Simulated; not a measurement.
# KF (Carobbiite): band edges against volume, part 2 of 3

How does the volume move the gap of KF (Carobbiite)? The cell was relaxed beforehand at this level; its volume lies 4.4 % over that of the starting entry.

DFT PBE, scalar-relativistic, plane waves, PAW.

So far, gap on the ground-state mesh (eV): step 2 (tighter thresholds) 5.96; step 3 (another volume, V/V0 1.06) 5.68.

### Step 5. Curvature at the band edges, V/V0 1.06

The curvature is taken from levels at small steps around each extremum, in 13 directions and at two step lengths.

Contents of input.yaml:

```yaml
crystal:
  lattice:
    - [0.0, 2.763535973, 2.763535973]
    - [2.763535973, 0.0, 2.763535973]
    - [2.763535973, 2.763535973, 0.0]
  atoms:
    - { symbol: K, position: [0.0, 0.0, 0.0] }
    - { symbol: F, position: [0.5, 0.5, 0.5] }
kpoints:
  mp_grid: { grid: [8, 8, 8] }
hamiltonian:
  xc: pbe
scf:
  occupations: { method: gaussian, width: 0.01 }
  n_extra_bands: 8
output:
  eigenvalues: true
  eigenstates:
    kpoints:
      - [0.0, 0.0, 0.0]
      - [0.0, 0.003518643, 0.003518643]
      - [0.003518643, 0.0, 0.003518643]
      - [0.003518643, 0.003518643, 0.0]
      - [0.002488057, 0.002488057, 0.004976113]
      - [-0.002488057, 0.002488057, 0.0]
      - [0.002488057, 0.004976113, 0.002488057]
      - [-0.002488057, 0.0, 0.002488057]
      [... 98 more points cut here ...]
checkpoint:
  read: start.run
  write: ck
  compress: false
  write_wavefunctions: false
  write_every: 100000
```

Run with:

```sh
$ dft run input.yaml --threads 4 --pin off --max-ram 8192MiB --backend cpu --events-out ev --progress --plain --runs-dir out
```

Numbers of over 12 decimals in the logs are rounded to 6 here.

The log of the run:

```text
[...]
Crystal: 2 atoms, lattice volume = 42.211 Å³
Basis set: ecut = 420 eV, 869 PW (Γ)
Bands: 16, of which v1, the nominal top of the filled ones, is band 8 counted from 1 (7 counted from 0)
Symmetry: 48 space group operations
[...]
k-points: 29 of 512
[...]
SCF iter   3: F=-2348.791608 eV  HF=-2348.791608 eV  |F-HF|=7.39e-10  |Δ(HF+E_count)|=   4.00e-9  Δρ=1.02e-6  dr2=1.20e-10  ethr=9.99e-11  ⟨swp⟩=1.0  Hψ=1194  notcnv=0
SCF 1 converged in 3 iterations: F = -2348.791608 eV  dr2 = 1.20e-10
[...]
SCF converged after 3 iterations
Free energy (F): -2348.791608 eV
[...]
Internal energy: -2348.791608 eV  (E = F + TS)
E sigma→0 (E₀):  -2348.791608 eV
Fermi energy:    3.645145 eV
[...]
--- Band table (eV; the first three rows and the last of 29) ---
  k-point 0: bands = [... 4 lower, -8.9280, 0.8052, 0.8052, 0.8052, 6.4850, 11.1863, 11.1863, 11.1863, ... 4 higher]
  k-point 1: bands = [... 4 lower, -8.9326, 0.6850, 0.7643, 0.7643, 6.8808, 10.9454, 11.3709, 11.3709, ... 4 higher]
  k-point 2: bands = [... 4 lower, -8.9435, 0.4285, 0.6669, 0.6669, 7.8881, 10.5753, 11.8201, 11.8201, ... 4 higher]
  k-point 28: bands = [... 4 lower, -9.0013, 0.4709, 0.6230, 0.6230, 10.1881, 10.1881, 11.4393, 13.4100, ... 4 higher]
```

The job ended after 1.1 s (4 threads of Arm Neoverse V1, shared host; peak memory 0.27 GiB).

Numbers from this step:

```yaml
gap: 5.680 eV
least_direct_gap_at_the_extrema: 5.680 eV
```

Principal masses from central differences at 0.008 and 0.03 1/Å; none where several bands meet, where no mass tensor could be fitted or where the gap at the point is too small for a parabola. Band extrema:

| band | point | k1 | k2 | k3 | valleys in the zone | degeneracy | E - E_VBM (eV) | direct gap there (eV) | m1 (m_e) | m2 (m_e) | m3 (m_e) | DOS mass of one valley (m_e) | conductivity mass (m_e) | non-parabolicity (1/eV) |
| --- | --- | --- | --- | --- | --- | --- | --- | --- | --- | --- | --- | --- | --- | --- |
| conduction | Γ | 0 | 0 | 0 | 1 | 1 | 5.68 | 5.68 | 0.558 | 0.558 | 0.558 | 0.558 | 0.558 | - |
| valence | Γ | 0 | 0 | 0 | 1 | 3 | 0 | 5.68 | - | - | - | - | - | - |

Cartesian directions of the cell. Directional masses, by row:

| band | point | branch from the edge | offset from the edge (eV) | m along 100 (m_e) | m along 010 (m_e) | m along 001 (m_e) | m along 110 (m_e) | m along 101 (m_e) | m along 011 (m_e) | m along 111 (m_e) |
| --- | --- | --- | --- | --- | --- | --- | --- | --- | --- | --- |
| conduction | Γ | 1 | 0 | 0.558 | 0.558 | 0.558 | 0.558 | 0.558 | 0.558 | 0.558 |
| valence | Γ | 1 | 0 | 14.9 | 14.9 | 14.9 | 14.8 | 14.8 | 14.8 | 5.3 |
| valence | Γ | 2 | 0 | 14.9 | 14.9 | 14.9 | 4.02 | 4.02 | 4.02 | 5.3 |
| valence | Γ | 3 | 0 | 1.23 | 1.23 | 1.23 | 1.58 | 1.58 | 1.58 | 1.74 |

The band alignment (eV, zero at the valence-band maximum):

|  | energy (eV) |
| --- | --- |
| conduction Γ | 5.68 |
| valence Γ | 0.00 |
| valence Γ | 0.00 |
| valence Γ | 0.00 |

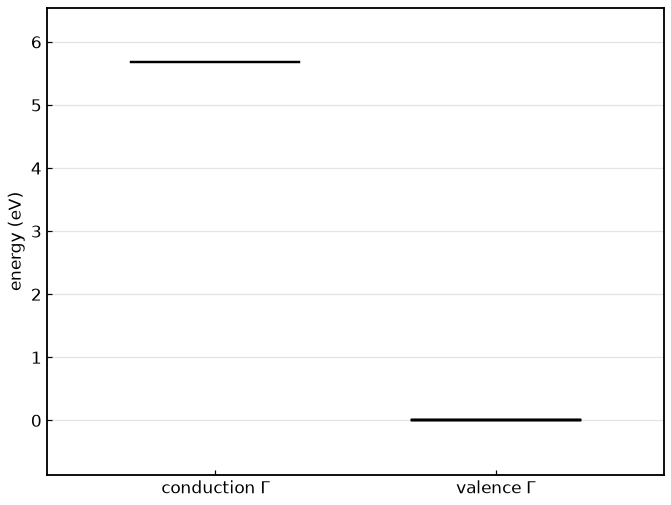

Band alignment.

At V/V0 = 1.06 the gap is 5.68 eV, from Γ to Γ.

### Step 6. Another volume, V/V0 1.03

The next volume of the series.

The cell differs from the one that the last finished run ended in (a 3.908 → 3.871 Å, b 3.908 → 3.871 Å, c 3.908 → 3.871 Å).

Contents of input.yaml:

```yaml
crystal:
  lattice:
    - [0.0, 2.7372149835, 2.7372149835]
    - [2.7372149835, 0.0, 2.7372149835]
    - [2.7372149835, 2.7372149835, 0.0]
  atoms:
    - { symbol: K, position: [0.0, 0.0, 0.0] }
    - { symbol: F, position: [0.5, 0.5, 0.5] }
kpoints:
  mp_grid: { grid: [8, 8, 8] }
hamiltonian:
  xc: pbe
scf:
  occupations: { method: gaussian, width: 0.02 }
output:
  forces: true
  stress: true
  eigenvalues: true
```

The log of the run:

```text
[...]
Crystal: 2 atoms, lattice volume = 41.016 Å³
Basis set: ecut = 420 eV, 821 PW (Γ), exchange–correlation on 54×54×54 points (8 copies of the dense FFT grid, shifted against one another)
Bands: 12, of which v1, the nominal top of the filled ones, is band 8 counted from 1 (7 counted from 0)
Symmetry: 48 space group operations
[...]
k-points: 29 of 512
[...]
--- Band table (eV; the first three rows and the last of 29) ---
  k-point 0: bands = [... 4 lower, -8.6481, 0.9821, 0.9821, 0.9821, 6.7983, 11.4487, 11.4487, 11.4487]
  k-point 1: bands = [... 4 lower, -8.6529, 0.8563, 0.9378, 0.9378, 7.2041, 11.2066, 11.6391, 11.6391]
  k-point 2: bands = [... 4 lower, -8.6644, 0.5889, 0.8333, 0.8333, 8.2316, 10.8445, 12.1040, 12.1040]
  k-point 28: bands = [... 4 lower, -8.7254, 0.6294, 0.8037, 0.8037, 10.4668, 10.4668, 11.7721, 13.7980]
[key lines of the parts left out:]
SCF converged after 7 iterations
Free energy (F): -2348.799964 eV
Fermi energy:    3.890251 eV
P = ⅓ Tr σ = -0.7964 GPa (-7.964 kbar)
```

The job ended after 0.44 s (4 threads; peak memory 0.28 GiB; 1.2 s of CPU time).

The run ends at a pressure of -0.80 GPa.

### Step 7. Band mesh and path, V/V0 1.03

input.yaml, the sections that differ from step 6:

```yaml
kpoints:
  mp_grid: { grid: [8, 8, 8] }
  band_path:
    path:
      - [[0.0, 0.0, 0.0], [0.5, 0.0, 0.5], [0.625, 0.25, 0.625]]
      - [[0.375, 0.375, 0.75], [0.0, 0.0, 0.0], [0.5, 0.5, 0.5], [0.5, 0.25, 0.75], [0.5, 0.0, 0.5]]
    npoints: 8
scf:
  occupations: { method: gaussian, width: 0.01 }
  n_extra_bands: 8
output:
  eigenvalues: true
  boltztrap: { nscf_kmesh: [16, 16, 16] }
checkpoint:
  read: start.run
  write: ck
  compress: false
  write_wavefunctions: false
  write_every: 100000
# crystal, hamiltonian: as in step 6
```

The log of the run:

```text
[...]
Crystal: 2 atoms, lattice volume = 41.016 Å³
Basis set: ecut = 420 eV, 821 PW (Γ)
Bands: 16, of which v1, the nominal top of the filled ones, is band 8 counted from 1 (7 counted from 0)
Symmetry: 48 space group operations
[...]
k-points: 29 of 512
[...]
--- Band table (eV; the first three rows and the last of 29) ---
  k-point 0: bands = [... 4 lower, -8.6483, 0.9826, 0.9826, 0.9826, 6.7984, 11.4487, 11.4487, 11.4487, ... 4 higher]
  k-point 1: bands = [... 4 lower, -8.6531, 0.8567, 0.9383, 0.9383, 7.2043, 11.2066, 11.6391, 11.6391, ... 4 higher]
  k-point 2: bands = [... 4 lower, -8.6646, 0.5894, 0.8337, 0.8337, 8.2317, 10.8446, 12.1040, 12.1040, ... 4 higher]
  k-point 28: bands = [... 4 lower, -8.7256, 0.6299, 0.8041, 0.8041, 10.4669, 10.4669, 11.7720, 13.7980, ... 4 higher]
[key lines of the parts left out:]
SCF converged after 3 iterations
Free energy (F): -2348.800045 eV
Fermi energy:    3.890513 eV
```

Elapsed: 1.3 s, on 4 threads; peak memory 0.28 GiB; 4.4 s of CPU time.

Electronic bands along the path, in eV, zero at the Fermi level of the run; v1 is the highest filled band, c1 the lowest empty one:

| point | v3 | v2 | v1 | c1 | c2 |
| --- | --- | --- | --- | --- | --- |
| Γ | -2.91 | -2.91 | -2.91 | 2.91 | 7.56 |
| X | -3.15 | -2.98 | -2.98 | 5.23 | 7.00 |
| U | -3.22 | -3.12 | -3.09 | 5.88 | 7.43 |
| jump to K | -3.22 | -3.12 | -3.09 | 5.88 | 7.43 |
| Γ | -2.91 | -2.91 | -2.91 | 2.91 | 7.56 |
| L | -3.62 | -3.20 | -3.20 | 5.86 | 7.17 |
| W | -3.26 | -3.09 | -3.09 | 6.58 | 6.58 |
| X | -3.15 | -2.98 | -2.98 | 5.23 | 7.00 |

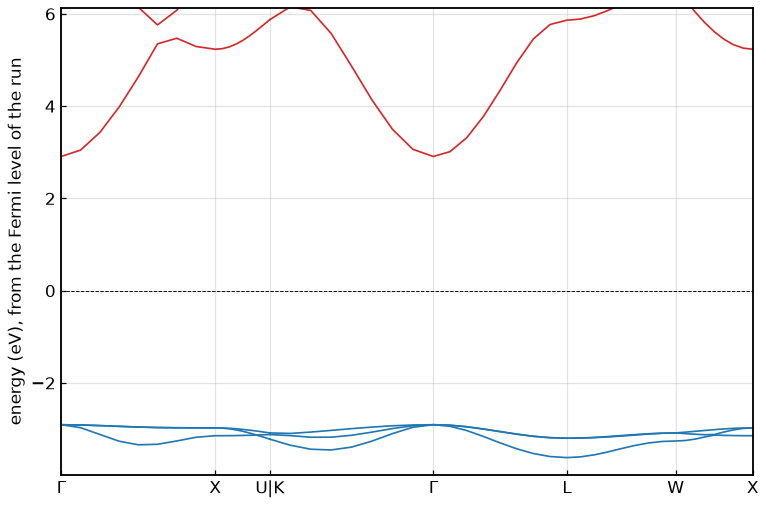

Electronic bands along the path; lines of filled and empty bands in two colours.

The path shows a direct gap of 5.82 eV (valence top at Γ, conduction bottom at Γ).

### Step 8. Effective masses, V/V0 1.03

input.yaml, the sections that differ from step 7:

```yaml
kpoints:
  mp_grid: { grid: [8, 8, 8] }
output:
  eigenvalues: true
  eigenstates:
    kpoints:
      - [0.0, 0.0, 0.0]
      - [0.0, 0.00348513, 0.00348513]
      - [0.00348513, 0.0, 0.00348513]
      - [0.00348513, 0.00348513, 0.0]
      - [0.002464359, 0.002464359, 0.004928719]
      - [-0.002464359, 0.002464359, 0.0]
      - [0.002464359, 0.004928719, 0.002464359]
      - [-0.002464359, 0.0, 0.002464359]
      [... 98 more points cut here ...]
# crystal, hamiltonian, scf, checkpoint: as in step 7
```

The log of the run:

```text
[...]
Crystal: 2 atoms, lattice volume = 41.016 Å³
Basis set: ecut = 420 eV, 821 PW (Γ)
Bands: 16, of which v1, the nominal top of the filled ones, is band 8 counted from 1 (7 counted from 0)
Symmetry: 48 space group operations
[...]
k-points: 29 of 512
[...]
--- Band table (eV; the first three rows and the last of 29) ---
  k-point 0: bands = [... 4 lower, -8.6483, 0.9826, 0.9826, 0.9826, 6.7984, 11.4487, 11.4487, 11.4487, ... 4 higher]
  k-point 1: bands = [... 4 lower, -8.6531, 0.8567, 0.9383, 0.9383, 7.2043, 11.2066, 11.6391, 11.6391, ... 4 higher]
  k-point 2: bands = [... 4 lower, -8.6646, 0.5894, 0.8337, 0.8337, 8.2317, 10.8446, 12.1040, 12.1040, ... 4 higher]
  k-point 28: bands = [... 4 lower, -8.7256, 0.6299, 0.8041, 0.8041, 10.4669, 10.4669, 11.7720, 13.7980, ... 4 higher]
[key lines of the parts left out:]
SCF converged after 3 iterations
Free energy (F): -2348.800045 eV
Fermi energy:    3.890513 eV
```

Wall time 1.1 s (4 threads); peak memory 0.27 GiB; 3.7 s of CPU time.

Principal masses from central differences at 0.008 and 0.03 1/Å; none where several bands meet, where no mass tensor could be fitted or where the gap at the point is too small for a parabola. Band extrema:

| band | point | k1 | k2 | k3 | valleys in the zone | degeneracy | E - E_VBM (eV) | direct gap there (eV) | m1 (m_e) | m2 (m_e) | m3 (m_e) | DOS mass of one valley (m_e) | conductivity mass (m_e) | non-parabolicity (1/eV) |
| --- | --- | --- | --- | --- | --- | --- | --- | --- | --- | --- | --- | --- | --- | --- |
| conduction | Γ | 0 | 0 | 0 | 1 | 1 | 5.816 | 5.816 | 0.554 | 0.554 | 0.554 | 0.554 | 0.554 | - |
| valence | Γ | 0 | 0 | 0 | 1 | 3 | 0 | 5.816 | - | - | - | - | - | - |

At V/V0 = 1.03 the gap is 5.82 eV, from Γ to Γ, against 5.68 eV (Γ to Γ) at 1.06.

### Step 9. Another volume, V/V0 0.97

The next volume of the series.

The cell differs from the one that the last finished run ended in (a 3.871 → 3.794 Å, b 3.871 → 3.794 Å, c 3.871 → 3.794 Å).

Contents of input.yaml:

```yaml
crystal:
  lattice:
    - [0.0, 2.6829983886, 2.6829983886]
    - [2.6829983886, 0.0, 2.6829983886]
    - [2.6829983886, 2.6829983886, 0.0]
  atoms:
    - { symbol: K, position: [0.0, 0.0, 0.0] }
    - { symbol: F, position: [0.5, 0.5, 0.5] }
kpoints:
  mp_grid: { grid: [8, 8, 8] }
hamiltonian:
  xc: pbe
scf:
  occupations: { method: gaussian, width: 0.02 }
output:
  forces: true
  stress: true
  eigenvalues: true
```

The log of the run:

```text
[...]
Crystal: 2 atoms, lattice volume = 38.627 Å³
Basis set: ecut = 420 eV, 749 PW (Γ), exchange–correlation on 54×54×54 points (8 copies of the dense FFT grid, shifted against one another)
Bands: 12, of which v1, the nominal top of the filled ones, is band 8 counted from 1 (7 counted from 0)
Symmetry: 48 space group operations
[...]
k-points: 29 of 512
[...]
--- Band table (eV; the first three rows and the last of 29) ---
  k-point 0: bands = [... 4 lower, -8.0422, 1.3751, 1.3751, 1.3751, 7.4918, 12.0156, 12.0156, 12.0156]
  k-point 1: bands = [... 4 lower, -8.0476, 1.2381, 1.3241, 1.3241, 7.9194, 11.7712, 12.2185, 12.2185]
  k-point 2: bands = [... 4 lower, -8.0603, 0.9472, 1.2031, 1.2031, 8.9885, 11.4286, 12.7181, 12.7181]
  k-point 28: bands = [... 4 lower, -8.1279, 0.9810, 1.2091, 1.2091, 11.0696, 11.0696, 12.4962, 14.6252]
[key lines of the parts left out:]
SCF converged after 7 iterations
Free energy (F): -2348.799546 eV
Fermi energy:    4.433475 eV
P = ⅓ Tr σ = 0.9501 GPa (9.501 kbar)
```

Run time: 0.43 s. Hardware: 4 threads; peak memory 0.27 GiB.

The run ends at a pressure of 0.95 GPa.

### Step 10. Bands over the whole zone, V/V0 0.97

input.yaml, the sections that differ from step 9:

```yaml
kpoints:
  mp_grid: { grid: [8, 8, 8] }
  band_path:
    path:
      - [[0.0, 0.0, 0.0], [0.5, 0.0, 0.5], [0.625, 0.25, 0.625]]
      - [[0.375, 0.375, 0.75], [0.0, 0.0, 0.0], [0.5, 0.5, 0.5], [0.5, 0.25, 0.75], [0.5, 0.0, 0.5]]
    npoints: 8
scf:
  occupations: { method: gaussian, width: 0.01 }
  n_extra_bands: 8
output:
  eigenvalues: true
  boltztrap: { nscf_kmesh: [16, 16, 16] }
checkpoint:
  read: start.run
  write: ck
  compress: false
  write_wavefunctions: false
  write_every: 100000
# crystal, hamiltonian: as in step 9
```

The log of the run:

```text
[...]
Crystal: 2 atoms, lattice volume = 38.627 Å³
Basis set: ecut = 420 eV, 749 PW (Γ)
Bands: 16, of which v1, the nominal top of the filled ones, is band 8 counted from 1 (7 counted from 0)
Symmetry: 48 space group operations
[...]
k-points: 29 of 512
[...]
--- Band table (eV; the first three rows and the last of 29) ---
  k-point 0: bands = [... 4 lower, -8.0423, 1.3755, 1.3755, 1.3755, 7.4920, 12.0156, 12.0156, 12.0156, ... 4 higher]
  k-point 1: bands = [... 4 lower, -8.0477, 1.2386, 1.3246, 1.3246, 7.9196, 11.7712, 12.2185, 12.2185, ... 4 higher]
  k-point 2: bands = [... 4 lower, -8.0605, 0.9476, 1.2035, 1.2035, 8.9887, 11.4286, 12.7181, 12.7181, ... 4 higher]
  k-point 28: bands = [... 4 lower, -8.1280, 0.9815, 1.2095, 1.2095, 11.0697, 11.0697, 12.4962, 14.6252, ... 4 higher]
[key lines of the parts left out:]
SCF converged after 3 iterations
Free energy (F): -2348.799616 eV
Fermi energy:    4.433741 eV
```

Elapsed: 1.3 s, on 4 threads; peak memory 0.28 GiB.

The electronic bands at the labelled points (eV, zero at the Fermi level of the run; v1 is the highest filled band, c1 the lowest empty one):

| point | v3 | v2 | v1 | c1 | c2 |
| --- | --- | --- | --- | --- | --- |
| Γ | -3.06 | -3.06 | -3.06 | 3.06 | 7.58 |
| X | -3.27 | -3.12 | -3.12 | 5.14 | 7.18 |
| U | -3.39 | -3.25 | -3.25 | 5.87 | 7.60 |
| jump to K | -3.39 | -3.25 | -3.25 | 5.87 | 7.60 |
| Γ | -3.06 | -3.06 | -3.06 | 3.06 | 7.58 |
| L | -3.83 | -3.40 | -3.40 | 5.97 | 7.46 |
| W | -3.45 | -3.22 | -3.22 | 6.64 | 6.64 |
| X | -3.27 | -3.12 | -3.12 | 5.14 | 7.18 |

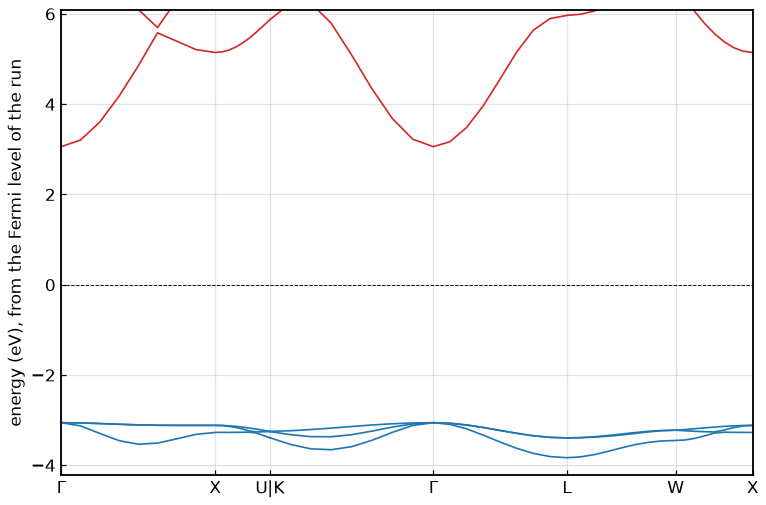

Electronic bands along the path; lines of filled and empty bands in two colours.

On this path the gap is direct, 6.12 eV, with the valence top at Γ and the conduction bottom at Γ.

### Step 11. Curvature at the band edges, V/V0 0.97

input.yaml, the sections that differ from step 10:

```yaml
kpoints:
  mp_grid: { grid: [8, 8, 8] }
output:
  eigenvalues: true
  eigenstates:
    kpoints:
      - [0.0, 0.0, 0.0]
      - [0.0, 0.0034161, 0.0034161]
      - [0.0034161, 0.0, 0.0034161]
      - [0.0034161, 0.0034161, 0.0]
      - [0.002415547, 0.002415547, 0.004831094]
      - [-0.002415547, 0.002415547, 0.0]
      - [0.002415547, 0.004831094, 0.002415547]
      - [-0.002415547, 0.0, 0.002415547]
      [... 151 more points cut here ...]
# crystal, hamiltonian, scf, checkpoint: as in step 10
```

The log of the run:

```text
[...]
Crystal: 2 atoms, lattice volume = 38.627 Å³
Basis set: ecut = 420 eV, 749 PW (Γ)
Bands: 16, of which v1, the nominal top of the filled ones, is band 8 counted from 1 (7 counted from 0)
Symmetry: 48 space group operations
[...]
k-points: 29 of 512
[...]
--- Band table (eV; the first three rows and the last of 29) ---
  k-point 0: bands = [... 4 lower, -8.0423, 1.3755, 1.3755, 1.3755, 7.4920, 12.0156, 12.0156, 12.0156, ... 4 higher]
  k-point 1: bands = [... 4 lower, -8.0477, 1.2386, 1.3246, 1.3246, 7.9196, 11.7712, 12.2185, 12.2185, ... 4 higher]
  k-point 2: bands = [... 4 lower, -8.0605, 0.9476, 1.2035, 1.2035, 8.9887, 11.4286, 12.7181, 12.7181, ... 4 higher]
  k-point 28: bands = [... 4 lower, -8.1280, 0.9815, 1.2095, 1.2095, 11.0697, 11.0697, 12.4962, 14.6252, ... 4 higher]
[key lines of the parts left out:]
SCF converged after 3 iterations
Free energy (F): -2348.799616 eV
Fermi energy:    4.433741 eV
```

Elapsed: 1.3 s, on 4 threads; peak memory 0.28 GiB; 4.5 s of CPU time.

Principal masses from central differences at 0.008 and 0.03 1/Å; none where several bands meet, where no mass tensor could be fitted or where the gap at the point is too small for a parabola. Band extrema:

| band | point | k1 | k2 | k3 | valleys in the zone | degeneracy | E - E_VBM (eV) | direct gap there (eV) | m1 (m_e) | m2 (m_e) | m3 (m_e) | DOS mass of one valley (m_e) | conductivity mass (m_e) | non-parabolicity (1/eV) |
| --- | --- | --- | --- | --- | --- | --- | --- | --- | --- | --- | --- | --- | --- | --- |
| conduction | Γ | 0 | 0 | 0 | 1 | 1 | 6.117 | 6.117 | 0.546 | 0.546 | 0.546 | 0.546 | 0.546 | - |
| valence | Γ | 0 | 0 | 0 | 1 | 3 | 0 | 6.117 | - | - | - | - | - | - |
| valence | X | 0 | -0.5 | -0.5 | 3 | 2 | -0.0584 | 8.262 | - | - | - | - | - | - |

At V/V0 = 0.97 the gap is 6.12 eV, from Γ to Γ, against 5.82 eV (Γ to Γ) at 1.03.

[end of part 2 of 3]

[Launcher and loader lines and one remark on files are left out of these logs.]

[Logs are printed without paths, hosts, clocks, repeated set-up lines and the standing remarks that a program may print on its own settings, such as how far it seeks lower states.]

[Hosts, paths, dates, database ids (printed as entryN), source tags and the programs' standing remarks are cut or masked in the printed files.]
